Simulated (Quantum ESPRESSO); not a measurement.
# Band extrema and thermoelectric coefficients of KF (Carobbiite)

How do electrons and holes move in KF (Carobbiite)? Find the band edges, their curvature and the transport coefficients against doping.

Method: DFT PBE, scalar-relativistic, plane waves, PseudoDojo stringent norm-conserving pseudopotentials, in Quantum ESPRESSO 7.5.

## 1. The starting structure

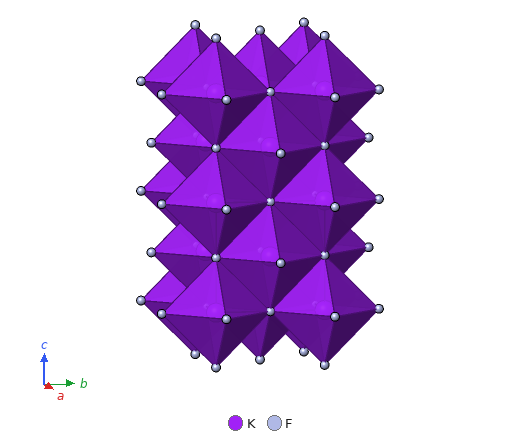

The starting structure, seen slightly off an axis (potassium purple, fluorine light blue). 1×1×2 cells are drawn. This picture shows the conventional cell, with its axes. Some periodic images of atoms are drawn too.

## 2. A first look on a coarse mesh

A coarse mesh with broad smearing shows cheaply whether there is a gap and how far the cell is from rest. The later settings follow from it.

probe.in

```
&control
   calculation = 'scf'
   prefix = 'x'
   outdir = './tmp'
   pseudo_dir = './pseudo'
   tprnfor = .true.
   tstress = .true.
   verbosity = 'high'
/
&system
   ibrav = 0
   nat = 2
   ntyp = 2
   ecutwfc = 84.0
   occupations = 'smearing'
   smearing = 'gaussian'
   degauss = 0.01
/
&electrons
   conv_thr = 1.0d-07
   mixing_beta = 0.7
   electron_maxstep = 100
/
ATOMIC_SPECIES
 K      39.0983  K.upf
 F      18.9984  F.upf
CELL_PARAMETERS angstrom
     0.000000000    2.671850000    2.671850000
     2.671850000    0.000000000    2.671850000
     2.671850000    2.671850000    0.000000000
ATOMIC_POSITIONS crystal
 K      0.000000000   0.000000000   0.000000000
 F      0.500000000   0.500000000   0.500000000
K_POINTS automatic
 6 6 6 0 0 0
```

Run with:

```console
$ OMP_NUM_THREADS=1 mpirun -n 4 pw.x -nk 4 -in probe.in > probe.out
```

The program printed:

```text
Program PWSCF v.7.5

     This program is part of the open-source Quantum ESPRESSO suite
     for quantum simulation of materials; please cite
         "P. Giannozzi et al., J. Phys.:Condens. Matter 21 395502 (2009);
         "P. Giannozzi et al., J. Phys.:Condens. Matter 29 465901 (2017);
         "P. Giannozzi et al., J. Chem. Phys. 152 154105 (2020);
     in publications or presentations arising from this work. More details at

     Message from routine setup:
     using ibrav=0 with symmetry is DISCOURAGED, use correct ibrav instead

     G-vector sticks info
     --------------------
     sticks:   dense  smooth     PW     G-vecs:    dense   smooth      PW
     Sum        1177    1177    349                26717    26717    4279

     Using Slab Decomposition

     bravais-lattice index     =            0
     lattice parameter (alat)  =       7.1405  a.u.
     unit-cell volume          =     257.4322 (a.u.)^3
     number of atoms/cell      =            2
     number of atomic types    =            2
     number of electrons       =        16.00
     number of Kohn-Sham states=           12
     kinetic-energy cutoff     =      84.0000  Ry
     charge density cutoff     =     336.0000  Ry
     scf convergence threshold =      1.0E-07
     mixing beta               =       0.7000
     number of iterations used =            8  plain     mixing
     Exchange-correlation= PBE
                           (   1   4   3   4   0   0   0)

     celldm(1)=   7.140456  celldm(2)=   0.000000  celldm(3)=   0.000000
     celldm(4)=   0.000000  celldm(5)=   0.000000  celldm(6)=   0.000000

     crystal axes: (cart. coord. in units of alat)
               a(1) = (   0.000000   0.707107   0.707107 )
               a(2) = (   0.707107   0.000000   0.707107 )
               a(3) = (   0.707107   0.707107   0.000000 )

     reciprocal axes: (cart. coord. in units 2 pi/alat)
               b(1) = ( -0.707107  0.707107  0.707107 )
               b(2) = (  0.707107 -0.707107  0.707107 )
               b(3) = (  0.707107  0.707107 -0.707107 )

     PseudoPot. # 1 for K  read from file:
     ./pseudo/K.upf
     Pseudo is Norm-conserving + core correction, Zval =  9.0
     Using radial grid of 2222 points,  6 beta functions with:
                l(1) =   0
                l(2) =   0
                l(3) =   1
                l(4) =   1
                l(5) =   2
                l(6) =   2

     PseudoPot. # 2 for F  read from file:
     ./pseudo/F.upf
     Pseudo is Norm-conserving + core correction, Zval =  7.0
     Using radial grid of  832 points,  5 beta functions with:
                l(1) =   0
                l(2) =   0
                l(3) =   1
                l(4) =   1
                l(5) =   2

     atomic species   valence    mass     pseudopotential
     K                 9.00    39.09830     K ( 1.00)
     F                 7.00    18.99840     F ( 1.00)

     48 Sym. Ops., with inversion, found

                                    s                        frac. trans.

      isym =  1     identity

 cryst.   s( 1) = (     1          0          0      )
                  (     0          1          0      )
                  (     0          0          1      )

 cart.    s( 1) = (  1.0000000 -0.0000000  0.0000000 )
                  ( -0.0000000  1.0000000  0.0000000 )
                  ( -0.0000000  0.0000000  1.0000000 )

      isym =  2     180 deg rotation - cart. axis [0,0,1]

 cryst.   s( 2) = (     0          1         -1      )
                  (     1          0         -1      )
                  (     0          0         -1      )

 cart.    s( 2) = ( -1.0000000  0.0000000  0.0000000 )
                  (  0.0000000 -1.0000000  0.0000000 )
                  (  0.0000000 -0.0000000  1.0000000 )

      isym =  3     180 deg rotation - cart. axis [0,1,0]

 cryst.   s( 3) = (     0         -1          1      )
                  (     0         -1          0      )
                  (     1         -1          0      )

 cart.    s( 3) = ( -1.0000000 -0.0000000 -0.0000000 )
                  (  0.0000000  1.0000000 -0.0000000 )
                  (  0.0000000  0.0000000 -1.0000000 )

      isym =  4     180 deg rotation - cart. axis [1,0,0]

 cryst.   s( 4) = (    -1          0          0      )
                  (    -1          0          1      )
                  (    -1          1          0      )

 cart.    s( 4) = (  1.0000000  0.0000000 -0.0000000 )
                  ( -0.0000000 -1.0000000 -0.0000000 )
                  ( -0.0000000 -0.0000000 -1.0000000 )

      isym =  5     180 deg rotation - cart. axis [1,1,0]

 cryst.   s( 5) = (    -1          0          1      )
[...]
cart.    s( 5) = ( -0.0000000  1.0000000 -0.0000000 )
[...]
isym =  6     180 deg rotation - cart. axis [1,-1,0]

 cryst.   s( 6) = (     0         -1          0      )
[...]
cart.    s( 6) = (  0.0000000 -1.0000000 -0.0000000 )
[...]
isym =  7      90 deg rotation - cart. axis [0,0,-1]

 cryst.   s( 7) = (     0          1          0      )
[...]
cart.    s( 7) = (  0.0000000  1.0000000  0.0000000 )
[...]
isym =  8      90 deg rotation - cart. axis [0,0,1]

 cryst.   s( 8) = (     1          0         -1      )
[...]
cart.    s( 8) = ( -0.0000000 -1.0000000  0.0000000 )
[...]
isym =  9     180 deg rotation - cart. axis [1,0,1]

 cryst.   s( 9) = (    -1          1          0      )
[...]
cart.    s( 9) = (  0.0000000  0.0000000  1.0000000 )
[...]
isym = 10     180 deg rotation - cart. axis [-1,0,1]

 cryst.   s(10) = (     0          0         -1      )
[...]
cart.    s(10) = ( -0.0000000  0.0000000 -1.0000000 )
[...]
isym = 11      90 deg rotation - cart. axis [0,1,0]

 cryst.   s(11) = (     0          0          1      )
[...]
cart.    s(11) = ( -0.0000000 -0.0000000  1.0000000 )
[...]
isym = 12      90 deg rotation - cart. axis [0,-1,0]

 cryst.   s(12) = (     1         -1          0      )
[...]
cart.    s(12) = (  0.0000000 -0.0000000 -1.0000000 )
[...]
isym = 13     180 deg rotation - cart. axis [0,1,1]

 cryst.   s(13) = (     1          0          0      )
[...]
cart.    s(13) = ( -1.0000000  0.0000000 -0.0000000 )
[...]
isym = 14     180 deg rotation - cart. axis [0,1,-1]

[...]
10.6242  12.1630  13.5853  13.5853

     occupation numbers
     1.0000   1.0000   1.0000   1.0000   1.0000   1.0000   1.0000   1.0000
     0.0000   0.0000   0.0000   0.0000

          k = 0.2357 0.0000-0.0000 (  3339 PWs)   bands (ev):

   -24.5477 -17.0818  -7.8804  -7.8804  -7.8739   1.1817   1.5090   1.5090
     8.6519  11.3705  12.9145  12.9145

     occupation numbers
     1.0000   1.0000   1.0000   1.0000   1.0000   1.0000   1.0000   1.0000
     0.0000   0.0000   0.0000   0.0000

          k = 0.3536 0.1179-0.1179 (  3348 PWs)   bands (ev):

   -24.5097 -17.1059  -8.0215  -7.9161  -7.9094   1.0156   1.3697   1.4150
     9.8909  10.9981  13.4186  13.5997

     occupation numbers
     1.0000   1.0000   1.0000   1.0000   1.0000   1.0000   1.0000   1.0000
     0.0000   0.0000   0.0000   0.0000

          k =-0.2357-0.4714 0.4714 (  3335 PWs)   bands (ev):

   -24.4786 -17.1290  -8.1265  -7.9602  -7.9090   0.9275   1.2383   1.2663
    10.7715  11.6557  13.3932  13.9265

     occupation numbers
     1.0000   1.0000   1.0000   1.0000   1.0000   1.0000   1.0000   1.0000
     0.0000   0.0000   0.0000   0.0000

          k =-0.1179-0.3536 0.3536 (  3350 PWs)   bands (ev):

   -24.4859 -17.1277  -8.0894  -7.9783  -7.8661   0.8950   1.2090   1.3428
    10.6590  11.5759  13.3283  13.7294

     occupation numbers
     1.0000   1.0000   1.0000   1.0000   1.0000   1.0000   1.0000   1.0000
     0.0000   0.0000   0.0000   0.0000

          k = 0.0000-0.2357 0.2357 (  3377 PWs)   bands (ev):

[...]
occupation numbers
[...]
k = 0.4714 0.0000-0.0000 (  3347 PWs)   bands (ev):

[...]
occupation numbers
[...]
k =-0.1179-0.5893 0.5893 (  3349 PWs)   bands (ev):

[...]
occupation numbers
[...]
k =-0.0000-0.4714 0.4714 (  3328 PWs)   bands (ev):

[...]
occupation numbers
[...]
k =-0.7071 0.0000 0.0000 (  3306 PWs)   bands (ev):

   -24.4631 -17.0762  -8.3836  -8.0382  -8.0382   1.3297   1.4823   1.4823
     9.7705  11.8647  13.3535  15.0551

     occupation numbers
     1.0000   1.0000   1.0000   1.0000   1.0000   1.0000   1.0000   1.0000
     0.0000   0.0000   0.0000   0.0000

          k =-0.2357-0.4714 0.7071 (  3360 PWs)   bands (ev):

   -24.4808 -17.1102  -8.1210  -8.0650  -7.9085   1.0459   1.2692   1.4269
    10.8370  10.9513  13.2244  14.4124

     occupation numbers
     1.0000   1.0000   1.0000   1.0000   1.0000   1.0000   1.0000   1.0000
     0.0000   0.0000   0.0000   0.0000

          k =-0.1179-0.3536 0.5893 (  3322 PWs)   bands (ev):

   -24.4662 -17.1122  -8.1781  -8.1293  -7.9099   1.0652   1.3106   1.3307
    11.1216  11.4561  12.9771  14.6673

     occupation numbers
     1.0000   1.0000   1.0000   1.0000   1.0000   1.0000   1.0000   1.0000
     0.0000   0.0000   0.0000   0.0000

          k =-0.7071 0.2357 0.0000 (  3332 PWs)   bands (ev):

   -24.4610 -17.0945  -8.2989  -8.1262  -7.9463   1.2215   1.3469   1.4207
    10.5071  12.1693  12.4924  14.9839

     occupation numbers
     1.0000   1.0000   1.0000   1.0000   1.0000   1.0000   1.0000   1.0000
     0.0000   0.0000   0.0000   0.0000

     the Fermi energy is     5.8271 ev

!    total energy              =    -109.64902160 Ry
     estimated scf accuracy    <          9.2E-09 Ry
     smearing contrib. (-TS)   =      -0.00000000 Ry
     internal energy E=F+TS    =    -109.64902160 Ry

     The total energy is F=E-TS. E is the sum of the following terms:
     one-electron contribution =     -41.34177476 Ry
     hartree contribution      =      28.32852044 Ry
     xc contribution           =     -24.01455425 Ry
     ewald contribution        =     -72.62121304 Ry

     convergence has been achieved in   7 iterations

     Forces acting on atoms (cartesian axes, Ry/au):

     atom    1 type  1   force =    -0.00000000    0.00000000    0.00000000
     atom    2 type  2   force =     0.00000000   -0.00000000   -0.00000000
     The non-local contrib.  to forces
     atom    1 type  1   force =     0.00000000    0.00000000    0.00000000
     atom    2 type  2   force =    -0.00000000   -0.00000000    0.00000000
     The ionic contribution  to forces
     atom    1 type  1   force =     0.00000000    0.00000000    0.00000000
     atom    2 type  2   force =     0.00000000   -0.00000000    0.00000000
     The local contribution  to forces
     atom    1 type  1   force =     0.00000000    0.00000000    0.00000000
     atom    2 type  2   force =    -0.00000000   -0.00000000   -0.00000000
     The core correction contribution to forces
     atom    1 type  1   force =     0.00000000   -0.00000000    0.00000000
     atom    2 type  2   force =    -0.00000000    0.00000000   -0.00000000
     The Hubbard contrib.    to forces
     atom    1 type  1   force =     0.00000000    0.00000000    0.00000000
     atom    2 type  2   force =     0.00000000    0.00000000    0.00000000
     The SCF correction term to forces
     atom    1 type  1   force =    -0.00000000   -0.00000000   -0.00000000
     atom    2 type  2   force =    -0.00000000    0.00000000   -0.00000000

     Total force =     0.000000     Total SCF correction =     0.000000

     Computing stress (Cartesian axis) and pressure

          total   stress  (Ry/bohr**3)                   (kbar)     P=       12.76
   0.00008671   0.00000000   0.00000000           12.76        0.00        0.00
   0.00000000   0.00008671   0.00000000            0.00       12.76        0.00
   0.00000000   0.00000000   0.00008671            0.00        0.00       12.76

     kinetic stress (kbar)  20210.89     -0.00     -0.00
                               -0.00  20210.89     -0.00
                               -0.00     -0.00  20210.89

     local   stress (kbar) -11570.14     -0.00      0.00
                               -0.00 -11570.14     -0.00
                                0.00     -0.00 -11570.14

     nonloc. stress (kbar)   3762.59      0.00     -0.00
                                0.00   3762.59     -0.00
                               -0.00     -0.00   3762.59

     hartree stress (kbar)   5395.94      0.00      0.00
                                0.00   5395.94      0.00
                                0.00      0.00   5395.94

     exc-cor stress (kbar)   -446.84      0.00     -0.00
                                0.00   -446.84     -0.00
                               -0.00     -0.00   -446.84

     corecor stress (kbar)  -3506.98     -0.00     -0.00
                               -0.00  -3506.98      0.00
                               -0.00      0.00  -3506.98

     ewald   stress (kbar) -13832.70     -0.00      0.00
                               -0.00 -13832.70      0.00
                                0.00      0.00 -13832.70

     hubbard stress (kbar)      0.00      0.00      0.00
                                0.00      0.00      0.00
                                0.00      0.00      0.00

     DFT-D   stress (kbar)      0.00      0.00      0.00
[...]
XDM     stress (kbar)      0.00      0.00      0.00
[...]
dft-nl  stress (kbar)      0.00      0.00      0.00
                                0.00      0.00      0.00
                                0.00      0.00      0.00

     TS-vdW  stress (kbar)      0.00      0.00      0.00
                                0.00      0.00      0.00
                                0.00      0.00      0.00

     MDB     stress (kbar)      0.00      0.00      0.00
                                0.00      0.00      0.00
                                0.00      0.00      0.00

     3D-RISM stress (kbar)      0.00      0.00      0.00
                                0.00      0.00      0.00
                                0.00      0.00      0.00

     Writing all to output data dir ./tmp/x.save/ :
     XML data file, charge density, pseudopotentials, collected wavefunctions

   JOB DONE.
```

Elapsed: 4.2 s, on 4 MPI ranks of Arm Neoverse V1, shared host; peak memory 0.08 GiB; 17 s of CPU time.

Numbers from this step:

- free energy: -1491.8509 eV
- energy per atom: -745.9255 eV
- volume per atom: 19.07 Å³
- pressure: 1.276 GPa
- gap on the ground-state mesh: 6.198 eV

The cell starts compressed (1.3 GPa), and the mesh shows a gap of 6.20 eV.

[end of part 1 of 5]

[Launcher and loader lines and one remark on files are left out of these logs.]

[Logs are printed without paths, hosts, clocks, repeated set-up lines and the standing remarks that a program may print on its own settings, such as how far it seeks lower states.]

[Hosts, paths, dates, database ids (printed as entryN), source tags and the programs' standing remarks are cut or masked in the printed files.]
